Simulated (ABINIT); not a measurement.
# InS (Pnnm): a self-consistent loop beyond G0W0, cycle by cycle

Aim: iterate the self-energy on InS (Pnnm) and follow the gap from cycle to cycle.

Method: LDA and many-body steps on it, plane waves, in ABINIT 10.8.3.

The database entry behind the starting cell differs from later determinations by our own check (old, unrefined inner coordinates), so it need not match the best structure at ambient conditions.

### Step 1. Set-up

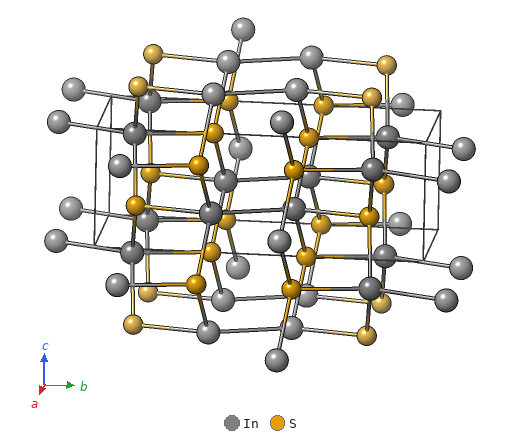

The cell as given, slightly off an axis (indium grey, sulfur orange). 2×1×1 cells are drawn. Some periodic images of atoms are drawn too.

Coordinates:

```cif
data_structure
_symmetry_space_group_name_H-M 'Pnnm'
_symmetry_Int_Tables_number 58
_cell_length_a 4.4430
_cell_length_b 10.6420
_cell_length_c 3.9400
_cell_angle_alpha 90.000
_cell_angle_beta 90.000
_cell_angle_gamma 90.000
_cell_volume 186.29
loop_
_atom_site_label
_atom_site_type_symbol
_atom_site_symmetry_multiplicity
_atom_site_Wyckoff_symbol
_atom_site_fract_x
_atom_site_fract_y
_atom_site_fract_z
_atom_site_occupancy
In1 In 4 g 0.12500 0.12100 0.00000 1
S1 S 4 g 0.99500 0.35500 0.00000 1
```

The cell and positions come from the Crystallography Open Database and are kept as given unless a step says otherwise.

### Step 2. Empty states on the mesh, 4×1×4 mesh, 169 bands

This step: ABINIT 10.8.3; DFT, LDA, plane waves, norm-conserving pseudopotentials.

The sums over transitions need many empty states on a uniform mesh; this step solves for them.

Contents of run.abi:

```
acell 3*1.0 Angstrom
rprim 
  4.443000000000 0.000000000000 0.000000000000
  0.000000000000 10.642000000000 0.000000000000
  0.000000000000 0.000000000000 3.940000000000
ntypat 2
znucl 49 16
natom 8
typat 1 1 1 1 2 2 2 2
xred 
  0.125000000000 0.121000000000 0.000000000000
  0.875000000000 0.879000000000 0.000000000000
  0.625000000000 0.379000000000 0.500000000000
  0.375000000000 0.621000000000 0.500000000000
  0.995000000000 0.355000000000 0.000000000000
  0.005000000000 0.645000000000 0.000000000000
  0.495000000000 0.145000000000 0.500000000000
  0.505000000000 0.855000000000 0.500000000000
pp_dirpath "pseudos"
pseudos "In.upf, S.upf"
ecut 33
ngkpt 4 1 4
nshiftk 1
shiftk 0 0 0
kptopt 1
chksymbreak 0
iscf -2
irdden 1
istwfk *1
nband 169
nbdbuf 14
tolwfr 1e-09
nstep 60
prtvol 0
indata_prefix "in"
outdata_prefix "out"
tmpdata_prefix "tmp"
```

The run is started by

```sh
$ OMP_NUM_THREADS=1 mpirun -n 4 abinit run.abi > log
```

Numbers of over 12 decimals in the logs are rounded to 6 here.

Log:

```text
.Version 10.8.3 of ABINIT. v10.8.2 released Aug 2026.

 Symmetries : space group Pn n m (# 58); Bravais oP (primitive ortho.)
[... echo of the input left out ...]
== DATASET  1 ==================================================================
-   mpi_nproc: 4, omp_nthreads: 1 (-1 if OMP is not activated)

--- !DatasetInfo
iteration_state: {dtset: 1, }
dimensions: {natom: 8, nkpt: 9, mband: 169, nsppol: 1, nspinor: 1, nspden: 1, mpw: 11428, }
cutoff_energies: {ecut:  33.0, pawecutdg:  -1.0, }
[...]
1.37468    1.38113    1.41123    1.42471    1.43208    1.43723    1.43730    1.44025
   1.45048    1.45901    1.46445    1.48060    1.48789    1.48827    1.49191    1.49798
   1.50089
 prteigrs : prtvol=0 or 1, do not print more k-points.

== END DATASET(S) ==============================================================
================================================================================

 -outvars: echo values of variables after computation  --------
            nband         169
             nkpt           9
          spgroup          58
 [... the other variables as echoed above ...]

 Calculation completed.
```

Run time: 4 min. Hardware: 4 MPI ranks of Arm Neoverse V1, shared host; peak memory 0.64 GiB; 16 min of CPU time.

Numbers from this step:

| Item | Value |
| --- | --- |
| gap | 1.442 eV |
| k of the valence top | 0.5, 0, 0 |
| k of the conduction bottom | 0, 0, 0 |
| least direct gap | 2.052 eV |
| k points computed | 9 |
| lowest point of the top converged band, above the valence top | 31.64 eV |

On this mesh the gap is 1.442 eV.

The density comes from a self-consistent run that is not shown.

### Step 3. Screening, 4×1×4 mesh, 155 bands, screening to 89.8 eV

The RPA dielectric matrix is built and inverted for each q.

This step: RPA screening on LDA, plane waves, norm-conserving pseudopotentials.

run.abi, as its differences from that of step 2:

```diff
@@ -26,10 +26,11 @@
 chksymbreak 0
-iscf -2
-irdden 1
 istwfk *1
-nband 169
-nbdbuf 14
-tolwfr 1e-09
-nstep 60
-prtvol 0
+occopt 1
+irdwfk 1
+optdriver 3
+nband 155
+ecuteps 3.3
+inclvkb 2
+awtr 1
+symchi 1
 indata_prefix "in"
```

Log:

```text
.Version 10.8.3 of ABINIT. v10.8.2 released Aug 2026.

 Symmetries : space group Pn n m (# 58); Bravais oP (primitive ortho.)
[... echo of the input left out ...]
== DATASET  1 ==================================================================
-   mpi_nproc: 4, omp_nthreads: 1 (-1 if OMP is not activated)

--- !DatasetInfo
iteration_state: {dtset: 1, }
dimensions: {natom: 8, nkpt: 9, mband: 155, nsppol: 1, nspinor: 1, nspden: 1, mpw: 11428, }
cutoff_energies: {ecut:  33.0, pawecutdg:  -1.0, }
electrons: {nelect:   1.08000000E+02, charge:   0.00000000E+00, occopt:   1.00000000E+00, tsmear:   1.00000000E-02, }

 SCREENING: Calculation of the susceptibility and dielectric matrices

 Based on a program developped by R.W. Godby, V. Olevano, G. Onida, and L. Reining.
 Incorporated in ABINIT by V. Olevano, G.-M. Rignanese, and M. Torrent.
.Using double precision arithmetic ; gwpc =  8

[... cell and pseudopotentials left out ...]
--------------------------------------------------------------------------------

 ==== K-mesh for the wavefunctions ====
 Number of points in the irreducible wedge :     9
[... list of points left out ...]
 Together with  8 symmetry operations and time-reversal symmetry
 yields    16 points in the full Brillouin Zone.

 ==== Q-mesh for the screening function ====
 Number of points in the irreducible wedge :     9
[... list of points left out ...]
 Together with  8 symmetry operations and time-reversal symmetry
 yields    16 points in the full Brillouin Zone.

 setmesh: FFT mesh size selected  =    40x   80x   32
          total number of points  =       102400

 vcoul_init : cutoff-mode = AUXILIARY_FUNCTION
 q-points for optical limit:   1
     1)      0.000010    0.000020    0.000030

- screening: taking advantage of time-reversal symmetry
- Maximum band index for partially occupied states nbvw = 54
- Remaining bands to be divided among processors   nbcw = 101
- Number of bands treated by each node ~25

 Number of electrons calculated from density =  108.0000; Expected =  108.0000
 average of density, n =  0.085908
 r_s =    1.4059
 omega_plasma =   28.2730 [eV]

 calculating chi0 at frequencies [eV] :
  1    0.000000E+00    0.000000E+00
  2    0.000000E+00    2.827296E+01

--------------------------------------------------------------------------------
  q-point number  1        q = ( 0.000000, 0.000000, 0.000000) [r.l.u.]
--------------------------------------------------------------------------------
[... chi0 elements left out ...]
 For q-point:  0.000010 0.000020 0.000030
  dielectric constant =   8.4601
  dielectric constant without local fields =   9.5373

  Average fulfillment of the sum rule on Im[epsilon] for q-point    1 :     38.08  [%]
[... wings left out ...]
  q-point number  2        q = ( 0.250000, 0.000000, 0.000000) [r.l.u.]
--------------------------------------------------------------------------------
[... chi0 elements left out ...]
  Average fulfillment of the sum rule on Im[epsilon] for q-point    2 :     41.36  [%]

 [... 7 further q-points ...]
```

Run time: 5.8 min. Hardware: 4 MPI ranks; peak memory 5.6 GiB; 23 min of CPU time.

This step gave:

| Item | Value |
| --- | --- |
| ε∞ with local fields, on this mesh, along the program's q direction | 8.460 |
| the same without local fields | 9.537 |
| plasma frequency | 28.27 eV |
| plane waves in the screening matrix | 353 |

Local fields lower ε∞ by 11 %. On a Γ-centred mesh this coarse the value itself is usually too large, while a short band sum pulls it down.

### Step 4. G0W0

The self-energy is evaluated for the states that the input lists, and the levels follow from it, in one-shot runs by the linearised quasiparticle equation.

This step: G0W0 on LDA, plane waves, norm-conserving pseudopotentials.

run.abi, as its differences from that of step 3:

```diff
@@ -29,8 +29,17 @@
 irdwfk 1
-optdriver 3
+optdriver 4
 nband 155
+gwcalctyp 0
+ecutsigx 33
+symsigma 1
+nkptgw 2
+kptgw 
+  0.5000000000 0.0000000000 0.0000000000
+  0.0000000000 0.0000000000 0.0000000000
+bdgw 
+  53 56
+  53 56
 ecuteps 3.3
-inclvkb 2
-awtr 1
-symchi 1
+irdscr 1
+ppmodel 1
 indata_prefix "in"
```

Log:

```text
.Version 10.8.3 of ABINIT. v10.8.2 released Aug 2026.

 Symmetries : space group Pn n m (# 58); Bravais oP (primitive ortho.)
[... echo of the input left out ...]
== DATASET  1 ==================================================================
-   mpi_nproc: 4, omp_nthreads: 1 (-1 if OMP is not activated)

--- !DatasetInfo
iteration_state: {dtset: 1, }
dimensions: {natom: 8, nkpt: 9, mband: 155, nsppol: 1, nspinor: 1, nspden: 1, mpw: 11428, }
cutoff_energies: {ecut:  33.0, pawecutdg:  -1.0, }
electrons: {nelect:   1.08000000E+02, charge:   0.00000000E+00, occopt:   1.00000000E+00, tsmear:   1.00000000E-02, }

 SIGMA: Calculation of the GW corrections

 Based on a program developped by R.W. Godby, V. Olevano, G. Onida, and L. Reining.
 Incorporated in ABINIT by V. Olevano, G.-M. Rignanese, and M. Torrent.
.Using double precision arithmetic ; gwpc =  8

[... cell and pseudopotentials left out ...]
--------------------------------------------------------------------------------

 ==== K-mesh for the wavefunctions ====
 Number of points in the irreducible wedge :     9
[... list of points left out ...]
 Together with  8 symmetry operations and time-reversal symmetry
 yields    16 points in the full Brillouin Zone.

 ==== Q-mesh for screening function ====
 Number of points in the irreducible wedge :     9
[... list of points left out ...]
 Together with  8 symmetry operations and time-reversal symmetry
 yields    16 points in the full Brillouin Zone.

 vcoul_init : cutoff-mode = AUXILIARY_FUNCTION
 q-points for optical limit:   1
     1)      0.000010    0.000020    0.000030
 setmesh: FFT mesh size selected  =    54x  120x   48
          total number of points  =       311040

 Number of electrons calculated from density =  108.0000; Expected =  108.0000
 average of density, n =  0.085908
 r_s =    1.4059
 omega_plasma =   28.2730 [eV]

 === KS Band Gaps ===
  >>>> For spin  1
   Minimum direct gap =   2.0523 [eV], located at k-point      :   0.5000  0.0000  0.0000
   Fundamental gap    =   1.4424 [eV], Top of valence bands at :   0.5000  0.0000  0.0000
                                       Bottom of conduction at :   0.0000  0.0000  0.0000
 SIGMA fundamental parameters:
 PLASMON POLE MODEL  1
 number of plane-waves for SigmaX                11391
 number of plane-waves for SigmaC and W            353
 number of plane-waves for wavefunctions         11391
 number of bands                                   155
 number of independent spin polarizations            1
 number of spinorial components                      1
 number of k-points in IBZ                           9
 number of q-points in IBZ                           9
 number of symmetry operations                       8
 number of k-points in BZ                           16
 number of q-points in BZ                           16
 number of frequencies for dSigma/dE                 9
 frequency step for dSigma/dE [eV]                0.25
 number of omega for Sigma on real axis              0
 max omega for Sigma on real axis  [eV]           0.00
 zcut for avoiding poles [eV]                     0.10

 EPSILON^-1 parameters (SCR file):
 dimension of the eps^-1 matrix on file            353
 dimension of the eps^-1 matrix used               353
 number of plane-waves for wavefunctions         11391
 number of bands                                   155
 number of q-points in IBZ                           9
 number of frequencies                               2
 number of real frequencies                          1
 number of imag frequencies                          1

 matrix elements of self-energy operator (all in [eV])

 Perturbative Calculation

--- !SelfEnergy_ee
iteration_state: {dtset: 1, }
kpoint     : [   0.500,    0.000,    0.000, ]
spin       : 1
KS_gap     :    2.052
QP_gap     :    2.827
Delta_QP_KS:    0.775
data: !SigmaeeData |
     Band     E0 <VxcDFT>   SigX SigC(E0)      Z dSigC/dE  Sig(E)    E-E0       E
       53   4.932 -12.794 -14.024   1.376   0.791  -0.264 -12.679   0.115   5.047
       54   4.932 -12.794 -14.024   1.376   0.791  -0.264 -12.679   0.115   5.047
       55   6.984 -12.210  -8.359  -2.742   0.803  -0.246 -11.320   0.890   7.874
       56   6.984 -12.210  -8.359  -2.742   0.803  -0.246 -11.320   0.890   7.874

--- !SelfEnergy_ee
iteration_state: {dtset: 1, }
kpoint     : [   0.000,    0.000,    0.000, ]
spin       : 1
KS_gap     :    2.113
QP_gap     :    3.018
Delta_QP_KS:    0.904
data: !SigmaeeData |
     Band     E0 <VxcDFT>   SigX SigC(E0)      Z dSigC/dE  Sig(E)    E-E0       E
       53   4.039 -13.459 -16.252   2.621   0.771  -0.297 -13.591  -0.132   3.906
       54   4.261 -12.904 -14.811   1.960   0.780  -0.282 -12.863   0.041   4.302
       55   6.374 -13.131  -9.451  -2.491   0.795  -0.257 -12.186   0.945   7.319
       56   7.525 -13.439  -9.568  -2.742   0.784  -0.275 -12.553   0.885   8.410

== END DATASET(S) ==============================================================
================================================================================

 -outvars: echo values of variables after computation  --------
           etotal      0.0000000000E+00
            nband         155
             nkpt           9
          spgroup          58
 [... the other variables as echoed above ...]

 Calculation completed.
```

Elapsed: 27 s, on 4 MPI ranks; peak memory 3.1 GiB; 1.8 min of CPU time.

Numbers from this step:

```yaml
g0w0_gap_on_the_points_computed: 2.272 eV
starting_gap_on_the_mesh: 1.442 eV
k_of_the_valence_top: 0.5, 0, 0
k_of_the_conduction_bottom: 0, 0, 0
z_at_the_valence_top: 0.791
z_at_the_conduction_bottom: 0.795
least_direct_g0w0_gap_on_the_computed_points: 2.827 eV
```

The gap on the mesh goes from 1.44 eV to 2.27 eV, a correction of +0.83 eV.

### Step 5. evGW0, cycle 1

This step: evGW0 on LDA, plane waves, norm-conserving pseudopotentials.

run.abi, as its differences from that of step 4:

```diff
@@ -31,12 +31,26 @@
 nband 155
-gwcalctyp 0
+gwcalctyp 10
 ecutsigx 33
 symsigma 1
-nkptgw 2
+nkptgw 9
 kptgw 
+  0.0000000000 0.0000000000 0.0000000000
+  0.2500000000 0.0000000000 0.0000000000
   0.5000000000 0.0000000000 0.0000000000
-  0.0000000000 0.0000000000 0.0000000000
+  0.0000000000 0.0000000000 0.2500000000
+  0.2500000000 0.0000000000 0.2500000000
+  0.5000000000 0.0000000000 0.2500000000
+  0.0000000000 0.0000000000 0.5000000000
+  0.2500000000 0.0000000000 0.5000000000
+  0.5000000000 0.0000000000 0.5000000000
 bdgw 
-  53 56
-  53 56
+  41 60
+  41 60
+  41 60
+  41 60
+  41 60
+  41 60
+  41 60
+  41 60
+  41 60
 ecuteps 3.3
```

Log:

```text
.Version 10.8.3 of ABINIT. v10.8.2 released Aug 2026.

 Symmetries : space group Pn n m (# 58); Bravais oP (primitive ortho.)
[... echo of the input left out ...]
== DATASET  1 ==================================================================
-   mpi_nproc: 4, omp_nthreads: 1 (-1 if OMP is not activated)

--- !DatasetInfo
iteration_state: {dtset: 1, }
dimensions: {natom: 8, nkpt: 9, mband: 155, nsppol: 1, nspinor: 1, nspden: 1, mpw: 11428, }
cutoff_energies: {ecut:  33.0, pawecutdg:  -1.0, }
electrons: {nelect:   1.08000000E+02, charge:   0.00000000E+00, occopt:   1.00000000E+00, tsmear:   1.00000000E-02, }

 SIGMA: Calculation of the GW corrections

 Based on a program developped by R.W. Godby, V. Olevano, G. Onida, and L. Reining.
 Incorporated in ABINIT by V. Olevano, G.-M. Rignanese, and M. Torrent.
.Using double precision arithmetic ; gwpc =  8

[... cell and pseudopotentials left out ...]
--------------------------------------------------------------------------------

 ==== K-mesh for the wavefunctions ====
 Number of points in the irreducible wedge :     9
[... list of points left out ...]
 Together with  8 symmetry operations and time-reversal symmetry
 yields    16 points in the full Brillouin Zone.

 ==== Q-mesh for screening function ====
 Number of points in the irreducible wedge :     9
[... list of points left out ...]
 Together with  8 symmetry operations and time-reversal symmetry
 yields    16 points in the full Brillouin Zone.

 vcoul_init : cutoff-mode = AUXILIARY_FUNCTION
 q-points for optical limit:   1
     1)      0.000010    0.000020    0.000030
 setmesh: FFT mesh size selected  =    54x  120x   48
          total number of points  =       311040

 Number of electrons calculated from density =  108.0000; Expected =  108.0000
[...]
spin       : 1
KS_gap     :    3.586
QP_gap     :    4.726
Delta_QP_KS:    1.141
data: !SigmaeeData |
     Band     E_DFT   <VxcDFT>   E(N-1)  <Hhartree>   SigX  SigC[E(N-1)]    Z     dSigC/dE  Sig[E(N)]  DeltaE  E(N)_pert E(N)_diago
[...]
--- !SelfEnergy_ee
iteration_state: {dtset: 1, }
kpoint     : [   0.500,    0.000,    0.500, ]
spin       : 1
KS_gap     :    4.003
QP_gap     :    5.129
Delta_QP_KS:    1.126
data: !SigmaeeData |
     Band     E_DFT   <VxcDFT>   E(N-1)  <Hhartree>   SigX  SigC[E(N-1)]    Z     dSigC/dE  Sig[E(N)]  DeltaE  E(N)_pert E(N)_diago
[...]
59     9.725   -11.526     9.725    21.251    -6.917    -3.633     0.791    -0.264   -10.754     0.772    10.497    10.701
       60     9.725   -11.526     9.725    21.251    -6.917    -3.633     0.791    -0.264   -10.754     0.772    10.497    10.701

 New Fermi energy :        2.322522E-01 Ha ,    6.319905E+00 eV

 === QP Band Gaps ===
  >>>> For spin  1
   Minimum direct gap =   3.0150 [eV], located at k-point      :   0.5000  0.0000  0.0000
   Fundamental gap    =   2.4851 [eV], Top of valence bands at :   0.5000  0.0000  0.0000
                                       Bottom of conduction at :   0.0000  0.0000  0.0000

 writing QP data on file : out_QPS

 Convergence of QP corrections
 >>>>> For spin  1 <<<<<
.  kptgw no:  1; Maximum DeltaE = (   0.000   0.000) for band index: 18
.  kptgw no:  2; Maximum DeltaE = (   0.000   0.000) for band index: 20
.  kptgw no:  3; Maximum DeltaE = (   0.972  -0.000) for band index: 18
[...]
.  kptgw no:  8; Maximum DeltaE = (   1.080  -0.000) for band index: 15
.  kptgw no:  9; Maximum DeltaE = (   0.675  -0.000) for band index: 15

== END DATASET(S) ==============================================================
================================================================================

 -outvars: echo values of variables after computation  --------
           etotal      0.0000000000E+00
            nband         155
             nkpt           9
          spgroup          58
 [... the other variables as echoed above ...]

 Calculation completed.
```

The job ended after 10 min (4 MPI ranks; peak memory 6.7 GiB; 40 min of CPU time).

This step gave:

```
quasiparticle gap on the mesh                         : 2.485 eV
gap of the density functional on the mesh             : 1.442 eV
k of the valence top                                  : 0.5, 0, 0
k of the conduction bottom                            : 0, 0, 0
Z at the valence top                                  : 0.791
Z at the conduction bottom                            : 0.795
least direct quasiparticle gap on the computed points : 3.015 eV
```

Against G0W0 in ABINIT (4×1×4 mesh, 155 bands, screening to 89.8 eV, Godby-Needs plasmon pole), the gap moves by +0.213 eV. This first cycle still uses the starting levels; it takes the full correction, at all points of the mesh, and its linearised value is 2.272 eV.

### Step 6. evGW0, cycle 2

The corrected levels of the last cycle go back in.

run.abi, as its differences from that of step 5:

```diff
@@ -58,2 +58,3 @@
 ppmodel 1
+irdqps 1
 indata_prefix "in"
```

Log:

```text
.Version 10.8.3 of ABINIT. v10.8.2 released Aug 2026.

 Symmetries : space group Pn n m (# 58); Bravais oP (primitive ortho.)
[... echo of the input left out ...]
== DATASET  1 ==================================================================
-   mpi_nproc: 4, omp_nthreads: 1 (-1 if OMP is not activated)

--- !DatasetInfo
iteration_state: {dtset: 1, }
dimensions: {natom: 8, nkpt: 9, mband: 155, nsppol: 1, nspinor: 1, nspden: 1, mpw: 11428, }
cutoff_energies: {ecut:  33.0, pawecutdg:  -1.0, }
[...]
.  kptgw no:  3; Maximum DeltaE = (  -0.088  -0.000) for band index: 17
[...]
.  kptgw no:  8; Maximum DeltaE = (  -0.154  -0.000) for band index: 15
.  kptgw no:  9; Maximum DeltaE = (  -0.072  -0.000) for band index: 15

== END DATASET(S) ==============================================================
================================================================================

 -outvars: echo values of variables after computation  --------
           etotal      0.0000000000E+00
            nband         155
             nkpt           9
          spgroup          58
 [... the other variables as echoed above ...]

 Calculation completed.
```

Wall time 10 min (4 MPI ranks); peak memory 6.7 GiB.

This step gave:

| Property | Result |
| --- | --- |
| quasiparticle gap on the mesh | 2.333 eV |
| gap of the density functional on the mesh | 1.442 eV |
| k of the valence top | 0.5, 0, 0 |
| k of the conduction bottom | 0, 0, 0 |
| least direct quasiparticle gap on the computed points | 2.875 eV |

Against the cycle before, the gap moves by −0.152 eV.

[end of part 1 of 3]

[Paths, hosts, dates, memory and timing lines, banners, echoed tables and standing remarks are left out of the program output.]

[Logs are printed without paths, hosts, clocks, repeated set-up lines and the standing remarks that a program may print on its own settings, such as how far it seeks lower states.]

[Runs of the session that timed out or met a known fault of the program may be left out.]

[Hosts, paths, dates, database ids (printed as entryN), source tags and the programs' standing remarks are cut or masked in the printed files.]

[G0W0 gaps are taken among the corrected bands and points alone; a level outside them can change the order at an edge.]

[Where the unnamed code stands beside ABINIT at settings called matched, ABINIT's density can come from a denser mesh and the files from another edition; pairs whose starting gaps differed by over 0.03 eV were left out, so agreement reads better than it is.]
